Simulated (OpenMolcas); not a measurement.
# Run report: Cr⁴⁺, multiconfigurational calculation

System: Cr⁴⁺, among 6 point charges of −2.2 e at 2.11 Å, tetragonal octahedron (D4h), axial distortion 1.03, whose field is part of the energies.
Method: state-averaged CASSCF, active space 2 electrons in the shell 3d, basis ANO-RCC-VDZP, DKH2 scalar Hamiltonian, spin-orbit coupling by RASSI with atomic mean-field integrals (OpenMolcas).

## Input
```
&GATEWAY
Coord
1

Cr 0.0 0.0 0.0
Basis=ANO-RCC-VDZP
Group=XYZ
NoMove
AngMom=0.0 0.0 0.0
AMFI
XField
3 Angstrom 0
2.110000 0.000000 0.000000 -2.200000
0.000000 2.110000 0.000000 -2.200000
0.000000 0.000000 2.173300 -2.200000
&SEWARD
&RASSCF
FileOrb=start.orb
Symmetry=1
Spin=3
nActEl=2 0 0
Inactive=3 6
Ras2=5 0
CIRoot=10 10 1
SDav=10
CIMx=300
Iter=120 100
PrWF=0.3
OrbListing=Nothing
MaxOrb=0
>>> COPY $Project.JobIph JOB001
&RASSCF
FileOrb=start.orb
Symmetry=1
Spin=1
nActEl=2 0 0
Inactive=3 6
Ras2=5 0
CIRoot=15 15 1
SDav=15
CIMx=300
Iter=120 100
PrWF=0.3
OrbListing=Nothing
MaxOrb=0
>>> COPY $Project.JobIph JOB002
&RASSI
NrOfJobIphs=2 10 15
1 2 3 4 5 6 7 8 9 10
1 2 3 4 5 6 7 8 9 10 11 12 13 14 15
IphNames
JOB001
JOB002
EJob
SpinOrbit
DIPRint=1.0
SOCoupling=1000.0
Subsets=2
Property=9
'ANGMOM' 1 'ANGMOM' 2 'ANGMOM' 3 'MLTPL  1' 1 'MLTPL  1' 2 'MLTPL  1' 3
'AMFI' 1 'AMFI' 2 'AMFI' 3
SOProperty=3
'ANGMOM' 1 'ANGMOM' 2 'ANGMOM' 3
```

The file start.orb holds starting orbitals from an earlier step. A driver script formed the levels outside the program, from RASSI's spin-orbit matrix and the active-space energies, averaged over the components of each term or state.

Run as:
```bash
OMP_NUM_THREADS=1 MOLCAS_MEM=1689 MOLCAS_PROJECT=a pymolcas a.inp > a.log  # once for each step of the input, in one work folder
```

## Output (extracts)
```
--- SEWARD ---
Basis set label: CR.ANO-RCC...5S4P2D1F.

      Electronic valence basis set:
      ------------------
      Associated Effective Charge  24.000000 au
      Associated Actual Charge     24.000000 au
      Nuclear Model: Point charge

      Shell  nPrim  nBasis  Cartesian Spherical Contaminant
         s      21       5        X
         p      15       4        X
         d      10       2                 X
         f       6       1                 X
                  Relativistic Douglas-Kroll-Hess integrals:
                    - DKH order of Hamiltonian: 2
                    - DKH order of Properties : 0
                  Atomic mean-field integrals
--- RASSCF ---
Wave function specifications:
      -----------------------------

      Number of closed shell electrons          18
      Number of electrons in active shells       2
      Max number of holes in RAS1 space          0
      Max nr of electrons in RAS3 space          0
      Number of inactive orbitals                9
      Number of active orbitals                  5
      Number of secondary orbitals              20
      Spin quantum number                      1.0
      State symmetry                             1
Orbital specifications:
      -----------------------

      Symmetry species                           1   2
                                                ag  au
      Frozen orbitals                            0   0
      Inactive orbitals                          3   6
      Active orbitals                            5   0
      RAS1 orbitals                              0   0
      RAS2 orbitals                              5   0
      RAS3 orbitals                              0   0
      Secondary orbitals                         7  13
      Deleted orbitals                           0   0
      Number of basis functions                 15  19
      Number of CSFs                            10
      Number of root(s) required                10
      Iter CI   SX   CI       RASSCF       Energy    max ROT     max BLB   max BLB  Level Ln srch  Step   QN
          iter iter root      energy       change     param      element    value   shift minimum  type update
 Nr of preliminary CI iterations:   1
      Total energies have been shifted. Add                -1000.00 au
        1   1    6    0   -58.63895670    0.00E+00   2.97E-01*   4  10 2 -5.95E-01*  0.00   0.00    SX    NO
        2   1    5    0   -59.07394832   -4.35E-01*  3.31E-02    6  12 2  1.78E-01*  0.07   0.00    SX    NO
        3   1    5    0   -59.08553659   -1.16E-02*  2.45E-02    4  10 2 -2.68E-02*  0.01   0.00    SX    NO
        4   1    5    0   -59.08648911   -9.53E-04*  9.87E-03    6  12 2  1.41E-02*  0.03   0.00    SX    NO
        5   1    4    0   -59.08666023   -1.71E-04* -2.92E-03    4  10 2 -5.72E-03*  0.02   0.70    QN   YES
        6   1    4    0   -59.08669676   -3.65E-05*  4.18E-04    6   9 1 -8.35E-05   0.02   1.01    QN   YES
        7   1    3    0   -59.08669677   -1.11E-08*  1.78E-04    6   9 1  6.85E-05   0.02   0.57    LS   YES
        8   1    3    0   -59.08669679   -1.35E-08* -1.15E-05    4  10 2 -1.58E-05   0.02   1.00    QN   YES
        9   1    2    0   -59.08669679   -5.12E-10  -2.94E-07    3  10 1  1.22E-06   0.02   0.98    QN   YES
      Convergence after  9 iterations
       10   1    2    0   -59.08669679   -2.05E-12  -2.94E-07    3  10 1  1.22E-07   0.02   0.98    QN   YES
      Natural orbitals and occupation numbers for root  1
      sym 1:   0.145967   0.854033  -0.000000   0.854033   0.145967
      Natural orbitals and occupation numbers for root  2
      sym 1:   0.860331   0.860331   0.139669   0.139669   0.000000
      Natural orbitals and occupation numbers for root  3
      sym 1:   0.860331   0.139669   0.139669   0.860331   0.000000
::    RASSCF root number  1 Total energy:  -1059.12093445
::    RASSCF root number  2 Total energy:  -1059.11983118
::    RASSCF root number  3 Total energy:  -1059.11983118
::    RASSCF root number  4 Total energy:  -1059.11096864
::    RASSCF root number  5 Total energy:  -1059.11022126
::    RASSCF root number  6 Total energy:  -1059.11022126
::    RASSCF root number  7 Total energy:  -1059.09863855
::    RASSCF root number  8 Total energy:  -1059.02690269
::    RASSCF root number  9 Total energy:  -1059.02690269
::    RASSCF root number 10 Total energy:  -1059.02251597
--- RASSCF ---
Wave function specifications:
      -----------------------------

      Number of closed shell electrons          18
      Number of electrons in active shells       2
      Max number of holes in RAS1 space          0
      Max nr of electrons in RAS3 space          0
      Number of inactive orbitals                9
      Number of active orbitals                  5
      Number of secondary orbitals              20
      Spin quantum number                      0.0
      State symmetry                             1
Orbital specifications:
      -----------------------

      Symmetry species                           1   2
                                                ag  au
      Frozen orbitals                            0   0
      Inactive orbitals                          3   6
      Active orbitals                            5   0
      RAS1 orbitals                              0   0
      RAS2 orbitals                              5   0
      RAS3 orbitals                              0   0
      Secondary orbitals                         7  13
      Deleted orbitals                           0   0
      Number of basis functions                 15  19
      Number of CSFs                            15
      Number of root(s) required                15
      Iter CI   SX   CI       RASSCF       Energy    max ROT     max BLB   max BLB  Level Ln srch  Step   QN
          iter iter root      energy       change     param      element    value   shift minimum  type update
 Nr of preliminary CI iterations:   1
      Total energies have been shifted. Add                -1000.00 au
        1   1    4    0   -59.00167042    0.00E+00   1.74E-02    8  15 1 -8.45E-03*  0.02   0.00    SX    NO
        2   1    4    0   -59.00222230   -5.52E-04* -4.87E-03    5  11 2 -8.63E-03*  0.01   0.00    SX    NO
        3   1    4    0   -59.00227432   -5.20E-05*  2.21E-03    5  11 2  3.19E-03*  0.01   0.00    SX    NO
        4   1    4    0   -59.00228344   -9.12E-06*  9.20E-04    5  11 2 -1.36E-03*  0.01   0.00    SX    NO
        5   1    4    0   -59.00228504   -1.60E-06* -2.73E-04    5  11 2  5.71E-04*  0.01   0.70    QN   YES
        6   1    3    0   -59.00228539   -3.49E-07* -2.34E-05    6   9 1  4.76E-06   0.01   1.00    QN   YES
        7   1    3    0   -59.00228539   -8.59E-11  -9.13E-06    6   9 1 -3.04E-06   0.01   0.61    QN   YES
      Convergence after  7 iterations
        8   1    3    0   -59.00228539   -6.00E-11  -9.13E-06    3  10 1 -2.90E-08   0.01   0.61    QN   YES
      Natural orbitals and occupation numbers for root  1
      sym 1:   0.603494   0.396506  -0.000000   0.603494   0.396506
      Natural orbitals and occupation numbers for root  2
      sym 1:  -0.000000   0.684414   0.315586   0.684414   0.315586
      Natural orbitals and occupation numbers for root  3
      sym 1:   0.684414   0.000000   0.315586   0.315586   0.684414
::    RASSCF root number  1 Total energy:  -1059.04492803
::    RASSCF root number  2 Total energy:  -1059.04346230
::    RASSCF root number  3 Total energy:  -1059.04346230
::    RASSCF root number  4 Total energy:  -1059.04070479
::    RASSCF root number  5 Total energy:  -1059.03866446
::    RASSCF root number  6 Total energy:  -1059.00469703
::    RASSCF root number  7 Total energy:  -1059.00375084
::    RASSCF root number  8 Total energy:  -1059.00375084
::    RASSCF root number  9 Total energy:  -1058.99892546
::    RASSCF root number 10 Total energy:  -1058.99879617
::    RASSCF root number 11 Total energy:  -1058.99879617
::    RASSCF root number 12 Total energy:  -1058.99558242
::    RASSCF root number 13 Total energy:  -1058.99353921
::    RASSCF root number 14 Total energy:  -1058.99174802
::    RASSCF root number 15 Total energy:  -1058.83347280
--- RASSI ---
SPIN-FREE ENERGIES:
  (Shifted by EMIN (a.u.) =      -1059.1209344522)

 SF State       Relative EMIN(au)   Rel lowest level(eV)    D:o, cm**(-1)      L_eff

     1             0.0000000000        0.0000000000              0.0000         3.0
     2             0.0011032720        0.0300215602            242.1402         3.0
     3             0.0011032720        0.0300215602            242.1402         3.0
     4             0.0099658131        0.2711835883           2187.2431         3.0
     5             0.0107131958        0.2915209101           2351.2747         3.0
     6             0.0107131958        0.2915209101           2351.2747         3.0
     7             0.0222959011        0.6067023767           4893.3847         3.0
    11             0.0760064265        2.0682402288          16681.4824         2.1
    12             0.0774721545        2.1081247189          17003.1725         2.1
    13             0.0774721545        2.1081247189          17003.1725         2.1
    14             0.0802296643        2.1831603827          17608.3760         2.3
    15             0.0822699911        2.2386805052          18056.1760         2.2
     8             0.0940317612        2.5587345745          20637.5861         1.0
     9             0.0940317612        2.5587345745          20637.5861         1.0
    10             0.0984184847        2.6781034004          21600.3606         1.0
    16             0.1162374264        3.1629815051          25511.1663         4.0
    17             0.1171836132        3.1887285604          25718.8303         4.0
    18             0.1171836132        3.1887285604          25718.8303         4.0
    19             0.1220089891        3.3200337279          26777.8779         3.9
    20             0.1221382862        3.3235520809          26806.2553         4.0
    21             0.1221382862        3.3235520809          26806.2553         4.0
    22             0.1253520283        3.4110024600          27511.5902         3.8
    23             0.1273952387        3.4666010460          27960.0230         4.0
    24             0.1291864330        3.5153419267          28353.1448         3.9
    25             0.2874616498        7.8222299829          63090.5396         0.1
     Dipole printing threshold changed to   1.00000000E+00
Eigenvalues of complex Hamiltonian:
   -----------------------------------
  (Shifted by EMIN (a.u.) =      -1059.1209344522)

 SO State       Relative EMIN(au)   Rel lowest level(eV)    D:o, cm**(-1)     J-value

     1            -0.0015782318        0.0000000000              0.0000         2.2
     2            -0.0010503666        0.0143639439            115.8530         2.4
     3            -0.0010503666        0.0143639439            115.8530         2.4
     4            -0.0005184374        0.0288384753            232.5980         1.7
     5            -0.0000787047        0.0408042100            329.1081         2.1
     6             0.0016616768        0.0881624039            711.0777         2.9
     7             0.0016616768        0.0881624039            711.0777         2.9
     8             0.0017655671        0.0909894039            733.8790         2.5
     9             0.0030300204        0.1253969292           1011.3944         3.3
    10             0.0096710730        0.3061091762           2468.9370         2.4
    11             0.0097505436        0.3082716834           2486.3788         2.5
    12             0.0097505436        0.3082716834           2486.3788         2.5
    13             0.0098867519        0.3119780998           2516.2731         2.3
    14             0.0109365728        0.3405451814           2746.6821         2.9
    15             0.0109365728        0.3405451814           2746.6821         2.9
    16             0.0110106892        0.3425619915           2762.9488         3.2
    17             0.0115649792        0.3576449904           2884.6014         2.2
    18             0.0117958760        0.3639280122           2935.2774         2.5
    19             0.0226522280        0.6593444009           5317.9712         2.7
    20             0.0226522280        0.6593444009           5317.9712         2.7
    21             0.0226580551        0.6595029634           5319.2501         3.0
    22             0.0758613064        2.1072371844          16996.0141         1.1
    23             0.0773173463        2.1468580492          17315.5779         1.8
    24             0.0773173463        2.1468580492          17315.5779         1.8
    25             0.0799620968        2.2188253748          17896.0335         1.4
    26             0.0819978072        2.2742198788          18342.8204         2.1
    27             0.0930529164        2.5750447231          20769.1364         0.6
    28             0.0932634121        2.5807726035          20815.3348         1.0
    29             0.0939942084        2.6006585836          20975.7261         1.1
    30             0.0939942084        2.6006585836          20975.7261         1.1
    31             0.0950257992        2.6287296010          21202.1341         1.0
    32             0.0951128167        2.6310974672          21221.2322         1.0
    33             0.0986889447        2.7284088658          22006.1016         1.5
    34             0.0986889447        2.7284088658          22006.1016         1.5
    35             0.0988751650        2.7334761787          22046.9722         1.8
    36             0.1162694020        3.2067974800          25864.5660         3.5
    37             0.1172110897        3.2324221086          26071.2425         3.3
    38             0.1172110897        3.2324221086          26071.2425         3.3
    39             0.1220365223        3.3637288178          27130.3026         3.9
    40             0.1221602380        3.3670952949          27157.4550         3.5
    41             0.1221602380        3.3670952949          27157.4550         3.5
Weights of the five most important spin-orbit-free states for each spin-orbit state.

 SO State  Total energy (au)           Spin-free states, spin, and weights
 -------------------------------------------------------------------------------------------------------
    1        -0.001578       1 1.0  0.7057    3 1.0  0.1285    2 1.0  0.1285    5 1.0  0.0183    6 1.0  0.0183
    2        -0.001050       1 1.0  0.6775    3 1.0  0.2783    2 1.0  0.0258    6 1.0  0.0091    4 1.0  0.0069
    3        -0.001050       1 1.0  0.6775    2 1.0  0.2783    3 1.0  0.0258    5 1.0  0.0091    4 1.0  0.0069
    4        -0.000518       2 1.0  0.4712    3 1.0  0.4712    4 1.0  0.0386    6 1.0  0.0092    5 1.0  0.0092
    5        -0.000079       2 1.0  0.4879    3 1.0  0.4879    6 1.0  0.0119    5 1.0  0.0119   11 0.0  0.0003
    6         0.001662       3 1.0  0.6658    1 1.0  0.3051    4 1.0  0.0222    6 1.0  0.0058    2 1.0  0.0005
    7         0.001662       2 1.0  0.6658    1 1.0  0.3051    4 1.0  0.0222    5 1.0  0.0058    3 1.0  0.0005
    8         0.001766       3 1.0  0.4875    2 1.0  0.4875    6 1.0  0.0125    5 1.0  0.0125   23 0.0  0.0001
    9         0.003030       3 1.0  0.3631    2 1.0  0.3631    1 1.0  0.2725    6 1.0  0.0006    5 1.0  0.0006
   10         0.009671       4 1.0  0.4652    5 1.0  0.2667    6 1.0  0.2667    2 1.0  0.0006    3 1.0  0.0006
   11         0.009751       4 1.0  0.7387    6 1.0  0.1329    5 1.0  0.0769    7 1.0  0.0265    3 1.0  0.0136
   12         0.009751       4 1.0  0.7387    5 1.0  0.1329    6 1.0  0.0769    7 1.0  0.0265    2 1.0  0.0136
```

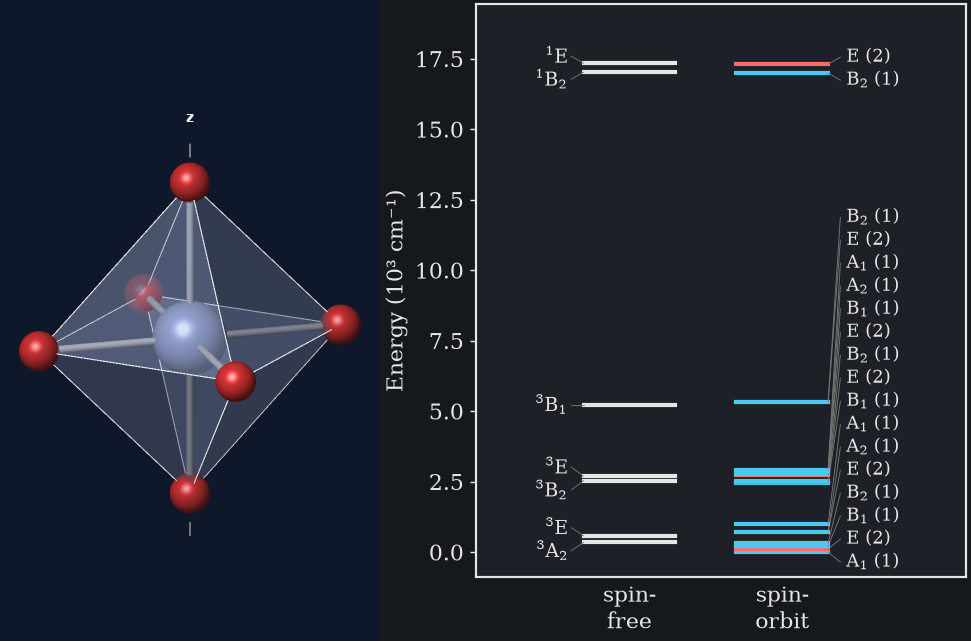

Cr⁴⁺ (3d²) among 6 point charges of −2.2 e at 2.11 Å, arranged as: tetragonal octahedron (D4h), axial distortion 1.03, with its levels. Labels give the representation in O, Td, D4 or D3 as the site allows (double group for half-integer spin) where it could be assigned and, in brackets, the degeneracy; spin-free states, where drawn, share the zero of the spin-orbit levels. The ground level is A₁, non-degenerate, 100 % from states of spin multiplicity 3. The next level lies at 116 cm⁻¹ (E). The lowest spin-free state is ³A₂, from the free-ion F term; of the same spin there follow at 242 cm⁻¹ (³E), 2,190 cm⁻¹ (³B₂) and 2,350 cm⁻¹ (³E) above it.

## Summary

| quantity | value |
| --- | --- |
| outcome | converged |
| energy of the lowest spin-free term | −1059.12093 hartree |
| energy of the lowest spin-orbit level | −1059.12251 hartree |
| largest spread among components of a term | 0.0 cm⁻¹ |
| hardware | 1 thread of Arm Neoverse V2, 240 GiB of memory available, shared host |
| wall time | 4.5 s |
| peak memory | 0.35 GiB |

## Remarks

Without dynamic correlation the splittings between terms come out too large, often by 20 to 50 %. Limits: point charges lack covalency, field too small at true ligand charges.
